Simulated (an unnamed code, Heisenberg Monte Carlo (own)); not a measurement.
# From J_ij to an ordering temperature, by hand: Mn2SnS4

The couplings of Mn2SnS4 come from one DFT run. What ordering temperature do they give in mean field, and can the program's values be reproduced by hand?

Main program and level: unnamed code; LDA with U = 5.2 eV on Mn d; plane-wave spin-polarised DFT, collinear, default PAW files, exchange couplings from one run's states.

In doubt: warnings of the run leave room for a lower electronic state (unnamed code), so energies may not be the lowest and differences between runs may mislead; couplings from runs with rigid moments are approximate, which bears on exchange couplings and what follows from them.

### 1. Starting point

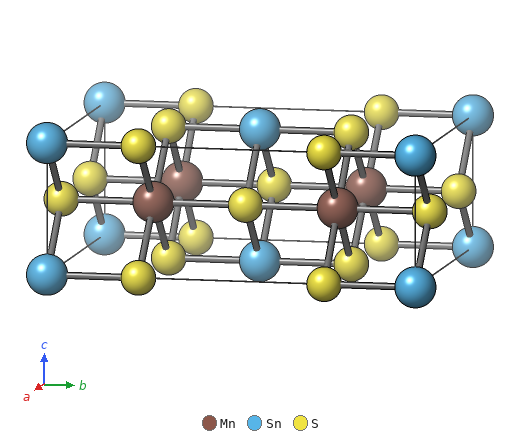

Start, viewed slightly off an axis; manganese brown, tin blue, sulfur yellow. This picture shows the conventional cell, with its axes. Some periodic images of atoms are drawn too.

### 2. Given

input.yaml

```yaml
crystal:
  lattice:
    - [3.676388, -5.207091, 0.0]
    - [3.676388, 5.207091, 0.0]
    - [0.0, 0.0, 3.679597]
  atoms:
    - { symbol: Mn, position: [0.5, 0.0, 0.5], spin: 4.4 }
    - { symbol: Mn, position: [0.0, 0.5, 0.5], spin: -4.4 }
    - { symbol: Sn, position: [0.0, 0.0, 0.0] }
    - { symbol: S, position: [0.247842, 0.752158, 0.0] }
    - { symbol: S, position: [0.752158, 0.247842, 0.0] }
    - { symbol: S, position: [0.24912, 0.24912, 0.5] }
    - { symbol: S, position: [0.75088, 0.75088, 0.5] }
magnetization:
  spin_polarized: true
kpoints:
  mp_grid: { grid: [6, 6, 8] }
  band_path:
    path:
      - [0.0, 0.0, 0.0]
      - [0.0, 0.0, -0.5]
      - [0.0, 0.5, -0.5]
      - [0.0, 0.5, 0.0]
      - [0.0, 0.0, 0.0]
      - [-0.5, 0.5, 0.0]
      - [-0.5, 0.5, -0.5]
    npoints: 11
hamiltonian:
  xc: lda
  hubbard:
    sites: [{ species: Mn, l: d, u_eff: 5.2, starting_ns: occupation_matrices }]
    projectors: ortho-atomic
scf:
  occupations: { method: fermi_dirac, width: 0.02 }
  lower_state_search: "off"
output:
  write_bands: true
  eigenstates:
    nscf_kmesh: { grid: [6, 6, 10] }
    top_band: c68
    exchange_couplings: { magnetic: [{ species: Mn }] }
checkpoint:
  read: ground.run
```

Started as:

```console
$ dft run input.yaml --threads 4 --pin off --max-ram 8192MiB --backend cpu --events-out ev --progress --plain --runs-dir out
```

Numbers of over 12 decimals in the logs are rounded to 6 here.

The program printed:

```text
[...]
k-point 0 ↑: bands = [... 30 lower, 7.0075, 7.0763, 7.1013, 7.1818, 8.3776, 10.4290, 10.8483, 11.0934, ... 9 higher]
  k-point 1 ↑: bands = [... 30 lower, 6.8863, 6.9055, 7.1142, 7.3484, 8.9402, 10.7966, 11.3079, 11.4677, ... 9 higher]
  k-point 2 ↑: bands = [... 30 lower, 6.4755, 6.5796, 6.6723, 7.4343, 9.5577, 11.0265, 11.4569, 11.5826, ... 9 higher]
  k-point 99 ↓: bands = [... 30 lower, 7.0498, 7.0801, 7.1994, 7.2081, 8.1360, 9.8834, 11.0606, 11.1278, ... 9 higher]
Occupation matrices written to <dir>
[key lines of the parts left out:]
SCF converged after 11 iterations
Magnetization: -0.0000 μB (34.0000 up, 34.0000 down)
Free energy (F): -17040.071049 eV
Fermi energy:    7.896666 eV
```

Wall time 22 min (4 threads of Arm Neoverse V1, shared host); peak memory 3.3 GiB; 89 min of CPU time.

This run about the antiferromagnetic state, at constrained moments, gave the couplings below. The convention is E = −Σ J_ij e_i·e_j over ordered pairs of unit vectors, so every pair counts twice and J > 0 favours parallel moments. The Mn atoms that carry the moments see the same couplings, so one of them stands for all; s is +1 for neighbours whose moment is parallel in this state and −1 for opposed ones.

```csv
distance (Å),neighbours z,s,J (meV)
3.68,2,-1,-0.233
3.68,2,+1,-0.176
5.20,4,-1,-2.21
5.21,2,-1,-2.06
6.37,2,+1,-0.371
6.37,2,+1,-0.046
6.38,4,-1,-0.212
7.35,2,+1,-0.196
7.36,2,+1,-0.211
7.36,4,+1,-0.317
7.36,4,+1,-0.117
8.22,4,+1,-0.0788
8.23,4,-1,-0.0835
```

Shells beyond 8.23 Å are left out: from this cut on the running sum stays, over the next shells, within 2.5 % of the sum out to 11.0 Å, so closeness to the program's value is partly built in; the exercise shows the formula.

### 3. The molecular field

Replace the neighbours of one spin by their thermal mean, ⟨e_j⟩ = s_j m ẑ. Since each pair enters the energy twice, the spin feels E = −h e_z with h = 2 J₀ m and J₀ = Σ z s J. A classical unit vector in this field has m = L(h/k_BT), and the Langevin function starts as L(x) ≈ x/3. A solution with m ≠ 0 first appears where 2 J₀/(3 k_BT) = 1.

| distance (Å) | z × s × J | term (meV) | running J₀ (meV) | 2 J₀/3k_B (K) |
| --- | --- | --- | --- | --- |
| 3.68 | 2 × (-1) × (-0.233) | 0.466 | 0.466 | 3.61 |
| 3.68 | 2 × (+1) × (-0.176) | -0.352 | 0.114 | 0.882 |
| 5.20 | 4 × (-1) × (-2.21) | 8.84 | 8.95 | 69.3 |
| 5.21 | 2 × (-1) × (-2.06) | 4.12 | 13.1 | 101 |
| 6.37 | 2 × (+1) × (-0.371) | -0.742 | 12.3 | 95.4 |
| 6.37 | 2 × (+1) × (-0.046) | -0.092 | 12.2 | 94.7 |
| 6.38 | 4 × (-1) × (-0.212) | 0.848 | 13.1 | 101 |
| 7.35 | 2 × (+1) × (-0.196) | -0.392 | 12.7 | 98.2 |
| 7.36 | 2 × (+1) × (-0.211) | -0.422 | 12.3 | 95.0 |
| 7.36 | 4 × (+1) × (-0.317) | -1.27 | 11.0 | 85.1 |
| 7.36 | 4 × (+1) × (-0.117) | -0.468 | 10.5 | 81.5 |
| 8.22 | 4 × (+1) × (-0.0788) | -0.315 | 10.2 | 79.1 |
| 8.23 | 4 × (-1) × (-0.0835) | 0.334 | 10.6 | 81.7 |

With k_B = 0.08617 meV/K: T = 2 × 10.56 / (3 × 0.08617) = 81.7 K. The program, summing all shells, gives 83.7 K.

### 4. Energies of other orders

The energy of a collinear order is −Σ z s J a spin, with the signs s of that order. Summed by program over every pair out to 11.0 Å, against the free energies of self-consistent runs at a smearing of 0.02 eV (meV a magnetic atom, above «antiferro +−»; q in fractions of the reciprocal vectors of the smallest cell):

| typed order | from the couplings | self-consistent | largest moment (μB) |
| --- | --- | --- | --- |
| antiferro q=(1/2,1/2,0) +−+− | 5.01 | 5.76 | 4.44 |
| antiferro q=(0,0,1/2) +−+− | 5.27 | 6.24 | 4.44 |
| antiferro q=(1/2,1/2,0) +−−+ | 14.2 | 17.3 | 4.46 |
| antiferro q=(1/2,1/2,1/2) +−+− | 23.1 | 30.4 | 4.47 |
| ferro ++ | 29.5 | 36.0 | 4.48 |

### 5. What came out

```
J₀ from the table                     : 10.6 meV
mean-field temperature by hand        : 81.7 K
mean-field temperature of the program : 83.7 K
```

The table gives J₀ = 10.6 meV and a mean-field temperature of 81.7 K, 2.4 % from the program's value. Summed by distance, the neighbours at 5.20 Å support the order most, with 8.84 meV. The negative terms, 8 of 13, work against the order and lower J₀ by 4.05 meV together. The couplings miss the energies of the other orders by up to 24 %; leaving out the last 1 Å of pairs moves the sums by up to 0.0784 meV. Fluctuations lower the estimate: 52.7 K by Tyablikov, 52.7 K by Monte Carlo (own code), smoothed heat-capacity peak and 57.6 K by its susceptibility peak, against 83.7 K in mean field.

Caveats: In sibling runs with other settings (the kind of rotation; 1 of 1 at rigid moments) this order has 101 K in mean field. This exercise is set only for crystals whose listed pairs give the program's mean-field value within 4 %, so that agreement is no test of the method. Temperatures are for classical spins of fixed length. The cell is a computed entry of a database, at its computed volume; whether it is the phase that this substance takes at low temperature was not checked, so the results belong to this structure alone. The program's own search for lower states was off in the run that this rests on.

[Logs and program files are shortened in this print: banners, set-up blocks, solver, clock and traceback lines can be left out without a mark of their own.]

[Logs are printed without paths, hosts, clocks, repeated set-up lines and the standing remarks that a program may print on its own settings, such as how far it seeks lower states.]

[Hosts, paths, dates, database ids (printed as entryN), source tags and the programs' standing remarks are cut or masked in the printed files.]

[Where a cell is said to come from a database of computed structures, the database is the Materials Project.]
